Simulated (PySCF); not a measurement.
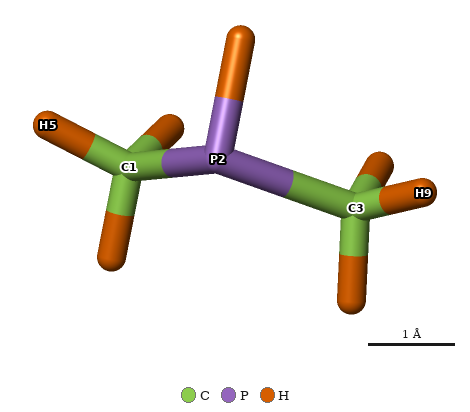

Fig. 1: The structure (stick view, seen at a tilt; atoms are numbered from 1 in the order of the input). Bond lengths as drawn: C–H 1.09 Å, C–P 1.84 Å and H–P 1.42 Å.

Run report: C2H7P, energy and gradient calculation

The run: energy and gradient calculation of C2H7P (dimethylphosphine). Method and program: TPSSh/def2-SVPD, RKS (PySCF 2.14.0).

The geometry comes from this level: PBE0-D4/def2-TZVP. Figures and captions count atoms from 1; the log counts them from 0 in places.

Log:
```
PySCF version 2.14.0

[INPUT] num. atoms = 10
[INPUT] num. electrons = 34
[INPUT] charge = 0
[INPUT] spin (= nelec alpha-beta = 2S) = 0
[INPUT] symmetry False subgroup None
[INPUT] Mole.unit = angstrom
[INPUT] Symbol           X                Y                Z      unit          X                Y                Z       unit  Magmom
[INPUT]  1 C     -0.939890000000   0.562750000000  -0.912230000000 AA   -1.776134687217   1.063443376599  -1.723864862612 Bohr   0.0
[INPUT]  2 P      0.641740000000   0.851990000000  -0.010090000000 AA    1.212712843178   1.610027760868  -0.019067336597 Bohr   0.0
[INPUT]  3 C      0.649850000000  -0.610720000000   1.112180000000 AA    1.228038522049  -1.154093538794   2.101715601219 Bohr   0.0
[INPUT]  4 H     -1.045210000000  -0.461770000000  -1.274720000000 AA   -1.975160642657  -0.872618832540  -2.408871685506 Bohr   0.0
[INPUT]  5 H     -1.003490000000   1.248870000000  -1.759000000000 AA   -1.896321268740   2.360022265186  -3.324028253110 Bohr   0.0
[INPUT]  6 H     -1.773550000000   0.787080000000  -0.243020000000 AA   -3.351523768222   1.487365638123  -0.459241242792 Bohr   0.0
[INPUT]  7 H      1.509100000000   0.316840000000  -1.001430000000 AA    2.851785694581   0.598740825307  -1.892428432923 Bohr   0.0
[INPUT]  8 H     -0.090800000000  -0.454900000000   1.899770000000 AA   -0.171587132111  -0.859636414065   3.590044999665 Bohr   0.0
[INPUT]  9 H      1.627440000000  -0.693200000000   1.591080000000 AA    3.075415884162  -1.309958149549   3.006705442273 Bohr   0.0
[INPUT] 10 H      0.424820000000  -1.546950000000   0.597430000000 AA    0.802793452238  -2.923311828396   1.128979078599 Bohr   0.0

nuclear repulsion = 113.554273282389
number of shells = 54
number of NR pGTOs = 172
number of NR cGTOs = 120
basis = def2-svpd
ecp = {}

******** <class 'pyscf.dft.rks.RKS'> ********
method = RKS
initial guess = minao
damping factor = 0
level_shift factor = 0
DIIS = <class 'pyscf.scf.diis.CDIIS'>
diis_start_cycle = 1
diis_space = 8
diis_damp = 0
SCF conv_tol = 1e-10
SCF conv_tol_grad = None
SCF max_cycles = 50
direct_scf = True
direct_scf_tol = 1e-13
XC library pyscf.dft.libxc version 7.0.0
    S. Lehtola, C. Steigemann, M. J.T. Oliveira, and M. A.L. Marques.,  SoftwareX 7, 1–5 (2018)
XC functionals = tpssh
radial grids:
    Treutler-Ahlrichs [JCP 102, 346 (1995); DOI:10.1063/1.469408] (M4) radial grids

becke partition: Becke, JCP 88, 2547 (1988); DOI:10.1063/1.454033
pruning grids: <function nwchem_prune>
grids dens level: 5
symmetrized grids: False
atomic radii adjust function: <function treutler_atomic_radii_adjust>
small_rho_cutoff = 0
Set gradient conv threshold to 1e-05
Initial guess from minao.
tot grids = 294328
init E= -421.531104506419
  HOMO = -0.27350817853687  LUMO = -0.0280754429172285  gap/eV = 6.67856
cycle= 1 E= -421.608910393081  delta_E= -0.0778  |g|= 0.364  |ddm|= 3.52
  HOMO = -0.194340024152327  LUMO = 0.0264201695483401  gap/eV = 6.00719
cycle= 2 E= -421.586136770993  delta_E= 0.0228  |g|= 0.463  |ddm|= 0.914
  HOMO = -0.218728336727037  LUMO = 0.0117564324871497  gap/eV = 6.27181
cycle= 3 E= -421.645680292068  delta_E= -0.0595  |g|= 0.0328  |ddm|= 0.484
  HOMO = -0.224976406328356  LUMO = 0.0111502004943036  gap/eV = 6.42533
cycle= 4 E= -421.646042119913  delta_E= -0.000362  |g|= 0.012  |ddm|= 0.0893
  HOMO = -0.223586166650431  LUMO = 0.0111962506139194  gap/eV = 6.38875
cycle= 5 E= -421.646095607268  delta_E= -5.35e-05  |g|= 0.00179  |ddm|= 0.0243
  HOMO = -0.223665073537709  LUMO = 0.0111373079807771  gap/eV = 6.38930
cycle= 6 E= -421.646096571937  delta_E= -9.65e-07  |g|= 0.000371  |ddm|= 0.0039
  HOMO = -0.223624042798985  LUMO = 0.0111555509643075  gap/eV = 6.38868
cycle= 7 E= -421.646096617018  delta_E= -4.51e-08  |g|= 7.67e-05  |ddm|= 0.000934
  HOMO = -0.223634909435663  LUMO = 0.011151248959846  gap/eV = 6.38886
cycle= 8 E= -421.646096619023  delta_E= -2e-09  |g|= 6.15e-06  |ddm|= 0.000166
  HOMO = -0.22363632118095  LUMO = 0.0111509036084905  gap/eV = 6.38889
cycle= 9 E= -421.646096619033  delta_E= -1e-11  |g|= 2.18e-06  |ddm|= 1.72e-05
  HOMO = -0.223635551519526  LUMO = 0.0111510993096799  gap/eV = 6.38887
```

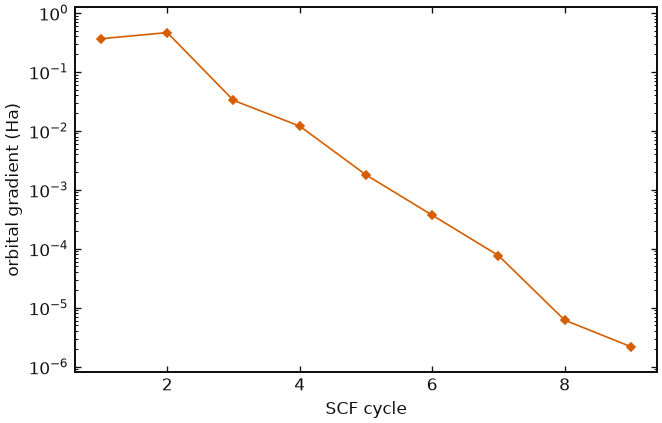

Fig. 2: Convergence of the self-consistent field: orbital gradient against the SCF cycle. The residual falls almost steadily, with no more than small rises.

```
Extra cycle  E= -421.646096619034  delta_E= -6.82e-13  |g|= 2.35e-06  |ddm|= 1.01e-05
converged SCF energy = -421.646096619034
E(TPSSH) = -421.646096619

******** <class 'pyscf.grad.rks.Gradients'> for <class 'pyscf.dft.rks.RKS'> ********
unit = Eh/Bohr
grid_response = False
--------------- RKS gradients ---------------
         x                y                z
0 C     0.0013072418    -0.0002618609     0.0007228816
1 P    -0.0053689734    -0.0077792352    -0.0002924674
2 C    -0.0002293209     0.0008689621    -0.0012216151
3 H     0.0008438586     0.0052681177     0.0020460501
4 H     0.0006011641    -0.0031531700     0.0042949465
5 H     0.0043492551    -0.0009575771    -0.0030283874
6 H    -0.0015205081     0.0005900160     0.0015350498
7 H     0.0035944868    -0.0003992721    -0.0039954706
8 H    -0.0047023439     0.0007612159    -0.0024590319
9 H     0.0011233850     0.0050630693     0.0023996079
----------------------------------------------
Dipole moment(X, Y, Z, Debye): -0.63397, -1.17809, -0.18504
 ** Mulliken pop  **
pop of  0 C 1s            1.98544
pop of  0 C 2s            0.92270
pop of  0 C 3s           -0.08988
pop of  0 C 4s            0.10990
pop of  0 C 2px           0.69780
pop of  0 C 2py           0.71080
pop of  0 C 2pz           0.70562
pop of  0 C 3px           0.31907
pop of  0 C 3py           0.34130
pop of  0 C 3pz           0.30800
pop of  0 C 3dxy          0.00223
pop of  0 C 3dyz          0.00679
pop of  0 C 3dz^2         0.00200
pop of  0 C 3dxz          0.00605
pop of  0 C 3dx2-y2       0.00688
pop of  0 C 4dxy         -0.00218
pop of  0 C 4dyz         -0.00641
pop of  0 C 4dz^2        -0.00479
pop of  0 C 4dxz         -0.00134
pop of  0 C 4dx2-y2       0.01053
pop of  1 P 1s            1.99929
pop of  1 P 2s            1.98264
pop of  1 P 3s            1.22566
pop of  1 P 4s            0.28790
pop of  1 P 5s            0.16432
pop of  1 P 2px           1.97275
pop of  1 P 2py           1.97577
pop of  1 P 2pz           1.97314
pop of  1 P 3px           0.44959
pop of  1 P 3py           0.57147
pop of  1 P 3pz           0.46639
pop of  1 P 4px           0.53980
pop of  1 P 4py           0.80562
pop of  1 P 4pz           0.59829
pop of  1 P 3dxy          0.01979
pop of  1 P 3dyz          0.03709
pop of  1 P 3dz^2         0.01415
pop of  1 P 3dxz          0.04803
pop of  1 P 3dx2-y2       0.03199
pop of  1 P 4dxy          0.02875
pop of  1 P 4dyz          0.02331
pop of  1 P 4dz^2         0.00980
pop of  1 P 4dxz          0.04650
pop of  1 P 4dx2-y2       0.02785
pop of  2 C 1s            1.98544
pop of  2 C 2s            0.92270
pop of  2 C 3s           -0.08991
pop of  2 C 4s            0.10990
pop of  2 C 2px           0.71022
pop of  2 C 2py           0.69529
pop of  2 C 2pz           0.70873
pop of  2 C 3px           0.32107
pop of  2 C 3py           0.33579
pop of  2 C 3pz           0.31151
pop of  2 C 3dxy          0.00142
pop of  2 C 3dyz          0.00556
pop of  2 C 3dz^2         0.00222
pop of  2 C 3dxz          0.00722
pop of  2 C 3dx2-y2       0.00755
pop of  2 C 4dxy         -0.01195
pop of  2 C 4dyz         -0.00026
pop of  2 C 4dz^2         0.01070
pop of  2 C 4dxz         -0.00651
pop of  2 C 4dx2-y2       0.00383
pop of  3 H 1s            0.76185
pop of  3 H 2s            0.11436
pop of  3 H 2px           0.00470
pop of  3 H 2py           0.01252
pop of  3 H 2pz           0.00546
pop of  3 H 3px           0.00586
pop of  3 H 3py           0.04461
pop of  3 H 3pz           0.01942
pop of  4 H 1s            0.75987
pop of  4 H 2s            0.13254
pop of  4 H 2px           0.00484
pop of  4 H 2py           0.00836
pop of  4 H 2pz           0.00997
pop of  4 H 3px           0.01025
pop of  4 H 3py           0.03642
pop of  4 H 3pz           0.03050
pop of  5 H 1s            0.76053
pop of  5 H 2s            0.12627
pop of  5 H 2px           0.00961
pop of  5 H 2py           0.00510
pop of  5 H 2pz           0.00831
pop of  5 H 3px           0.02222
pop of  5 H 3py           0.02098
pop of  5 H 3pz           0.02016
pop of  6 H 1s            0.75989
pop of  6 H 2s           -0.02422
pop of  6 H 2px           0.00507
pop of  6 H 2py           0.00390
pop of  6 H 2pz           0.00584
pop of  6 H 3px          -0.01053
pop of  6 H 3py           0.01605
pop of  6 H 3pz           0.01363
pop of  7 H 1s            0.76053
pop of  7 H 2s            0.12632
pop of  7 H 2px           0.00890
pop of  7 H 2py           0.00483
pop of  7 H 2pz           0.00929
pop of  7 H 3px           0.02874
pop of  7 H 3py           0.01248
pop of  7 H 3pz           0.02215
pop of  8 H 1s            0.75987
pop of  8 H 2s            0.13251
pop of  8 H 2px           0.01207
pop of  8 H 2py           0.00461
pop of  8 H 2pz           0.00649
pop of  8 H 3px           0.03960
pop of  8 H 3py           0.01864
pop of  8 H 3pz           0.01893
pop of  9 H 1s            0.76185
pop of  9 H 2s            0.11433
pop of  9 H 2px           0.00488
pop of  9 H 2py           0.01097
pop of  9 H 2pz           0.00684
pop of  9 H 3px           0.01966
pop of  9 H 3py           0.03717
pop of  9 H 3pz           0.01307
 ** Mulliken atomic charges  **
charge of    0C =     -0.03053
charge of    1P =     -0.29989
charge of    2C =     -0.03051
charge of    3H =      0.03122
charge of    4H =      0.00725
charge of    5H =      0.02682
charge of    6H =      0.23037
charge of    7H =      0.02676
charge of    8H =      0.00729
charge of    9H =      0.03123
```

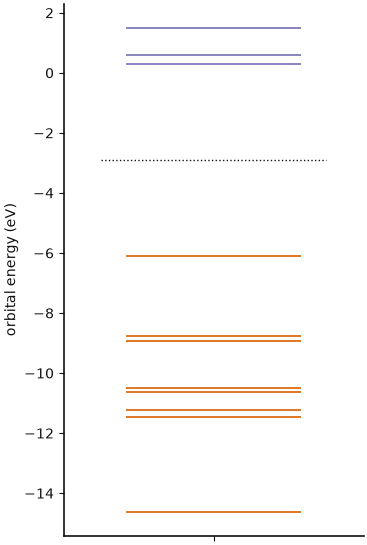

Fig. 3: Orbital energies near the frontier; the dotted line parts filled from empty levels, and levels within 0.02 eV of each other stand side by side. Highest filled −6.09 eV, lowest empty 0.30 eV, 6.39 eV apart.

The run was set up as follows.

Input (job.py):
```python
from pyscf import gto, dft

molecule = gto.M(
    atom='mol.xyz',
    spin=0,
    charge=0,
    basis='def2-svpd',
    verbose=4,
    max_memory=1860,
)

mf = dft.RKS(molecule)
mf.xc = 'tpssh'
mf.conv_tol = 1e-10
mf.grids.level = 5
mf.kernel()
if not mf.converged:
    mf = mf.newton().run(mf.mo_coeff, mf.mo_occ)

energy = mf.e_tot
print('E(%s) = %.9f' % ('TPSSH', energy))
grad = mf.nuc_grad_method().kernel()
dip = mf.dip_moment()
pop, q = mf.mulliken_pop()
```

File mol.xyz:
```
10

C     -0.939890     0.562750    -0.912230
P      0.641740     0.851990    -0.010090
C      0.649850    -0.610720     1.112180
H     -1.045210    -0.461770    -1.274720
H     -1.003490     1.248870    -1.759000
H     -1.773550     0.787080    -0.243020
H      1.509100     0.316840    -1.001430
H     -0.090800    -0.454900     1.899770
H      1.627440    -0.693200     1.591080
H      0.424820    -1.546950     0.597430
```

Launch command:
```bash
OMP_NUM_THREADS=1 python job.py
```

Results in brief:

| quantity | value |
| --- | --- |
| outcome | converged |
| total energy | −421.646097 hartree |
| basis functions | 120 |
| largest force | 0.486 eV/Å |
| HOMO | −6.09 eV |
| LUMO | 0.30 eV |
| dipole moment | 1.35 D |
| hardware | 1 thread of Arm Neoverse V1, 24 GiB of memory available, shared host |
| wall time | 85 s |
| peak memory | 1.3 GiB |
